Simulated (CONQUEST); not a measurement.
**CuI: 7 runs along one coordinate**

System: CuI (P6₃mc, 8 atoms in the cell).
Method: Kohn-Sham DFT of a periodic cell, PBE, PseudoDojo NC PBE, no spin polarisation (CONQUEST 1.3).

The 7 runs differ only in the geometry, by an even scaling of the cell at fixed fractional positions. The structure derives from an entry of the Crystallography Open Database.

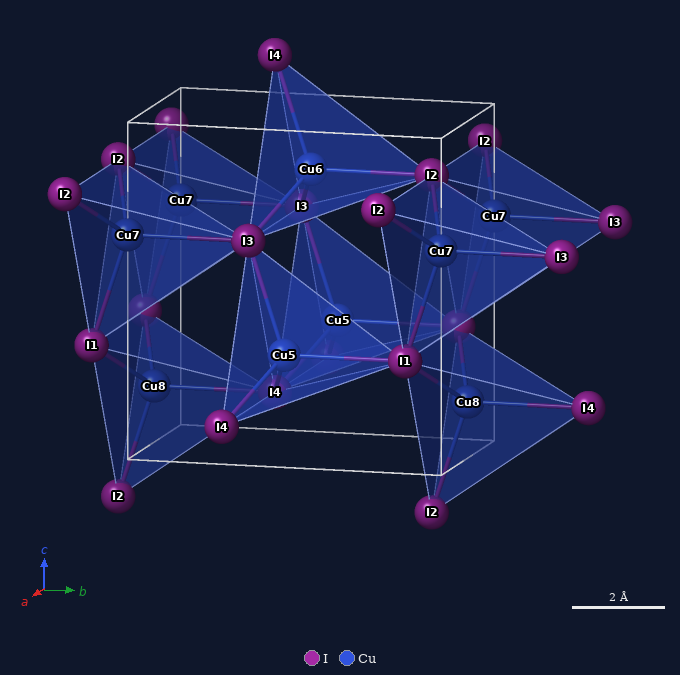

Figure 1. The structure of run 4 (polyhedral view of the cell of the calculation, seen slightly off an axis; polyhedra are completed across the faces of the cell; atoms are numbered from 1 in the order of the input).

**Input of run 4**
```
IO.Title CuI
IO.Coordinates coords.dat
IO.FractionalAtomicCoords T
IO.Iprint 2
IO.Iprint_init 1
General.NumberOfSpecies 2
General.PseudopotentialType hamann
AtomMove.TypeOfRun static
AtomMove.FullStress T
Grid.PointsAlongX 48
Grid.PointsAlongY 80
Grid.PointsAlongZ 80
DM.SolutionMethod diagon
Diag.MPMesh T
Diag.GammaCentred T
Diag.MPMeshX 6
Diag.MPMeshY 4
Diag.MPMeshZ 4
Diag.kT 0.00183747
minE.SCTolerance 1e-6
SC.MaxIters 100
IO.AtomChargeOutput T
%block ChemicalSpeciesLabel
1 126.900 I
2 63.550 Cu
%endblock
```

Command:
```bash
Conquest
```

Lattice vectors (Å) and fractional positions of run 4:
```
   4.310000    0.000000    0.000000
   0.000000    7.090000    0.000000
   0.000000    0.000000    7.465139
I   0.000000  0.885000  0.333333
I   0.500000  0.885000  0.833333
I   0.000000  0.385000  0.666667
I   0.500000  0.385000  0.166667
Cu  0.000000  0.500000  0.333333
Cu  0.500000  0.500000  0.833333
Cu  0.000000  0.000000  0.666667
Cu  0.500000  0.000000  0.166667
```

Run 5 has the same physical settings and fractional positions; its lattice vectors (Å) are:
```
   4.338544    0.000000    0.000000
   0.000000    7.136955    0.000000
   0.000000    0.000000    7.514578
```

**Results, with one run withheld**

```tsv
run	volume per atom (Å³)	free energy per atom, from the lowest run given (meV)	pressure (GPa)	gap on the mesh (eV)
1	26.804	21.34	3.49	1.62
2	27.374	10.90	2.45	1.55
3	27.945	3.87	1.55	1.49
4	28.515	0.00	0.69	1.43
5	29.085	?	?	?
6	29.655	0.18	−0.68	1.31
7	30.226	3.54	−1.23	1.26
```

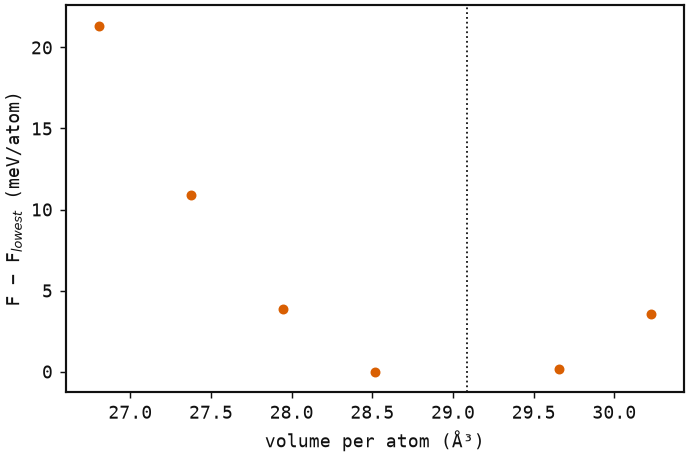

Figure 2. Free energy per atom of the runs given; the dotted line marks run 5.

What should run 5 give?

A cubic polynomial in V^(−2/3) (the Birch–Murnaghan form), fitted to the 6 runs given, misses them by at most 0.03 meV per atom. With x = V^(−2/3) − 0.10749 Å⁻², it reads F = 0.69817 + 2167.9 x + 6.5348e+05 x² + 4.3084e+06 x³ (meV per atom). At run 5 it gives −1.12 meV per atom, and the run itself gives −1.10. The slope of the fit gives a pressure −dF/dV of −0.03 GPa there, and the run prints −0.05 GPa. The fit has its minimum at 29.057 Å³ per atom, where V d²F/dV² gives 34.7 GPa. Cell shape and fractional positions are held, so this is the stiffness under even scaling; the relaxed bulk modulus wasn't computed. The gap on the mesh goes, without turning, from 1.62 eV in run 1 to 1.26 eV in run 7; run 5 has 1.37 eV. These are gaps of this functional on this mesh, which can miss the band edges; they aren't the measured gap.

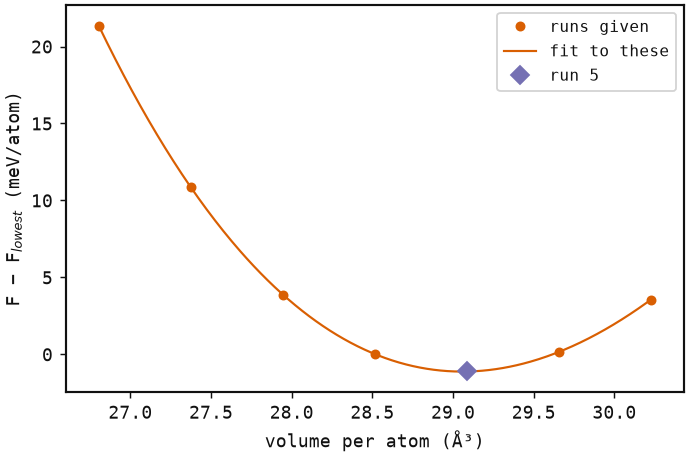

Figure 3. The fit and the withheld run.

**Some lines of the output (run 5)**
```
[...]
      Using Fermi-Dirac smearing
          Free Energy (E-TS)               :      -810.193889709904852 Ha
          DFT Total Energy                 :      -810.046448750147874 Ha
          DFT Total Energy                 :      -810.112436455327838 Ha
          DFT Total Energy                 :      -810.152091288950828 Ha
          DFT Total Energy                 :      -810.152273304918026 Ha
          DFT Total Energy                 :      -810.152307827665254 Ha
          DFT Total Energy                 :      -810.152310007427786 Ha
          DFT Total Energy                 :      -810.152310165201584 Ha
      |* DFT total energy        =      -810.152310165201584 Ha
    force: Average pressure:     -0.04743267 GPa
```

Notes: With a small basis of atomic orbitals these values can differ much from converged plane-wave results.

Timing: 7 timed runs behind this (PBE equation of state) needed 1.8 to 1.9 min of wall time each (median 1.8 min), on one thread of Intel Xeon Platinum 8259CL (Skylake/Cascade Lake). The hosts were shared with other jobs.
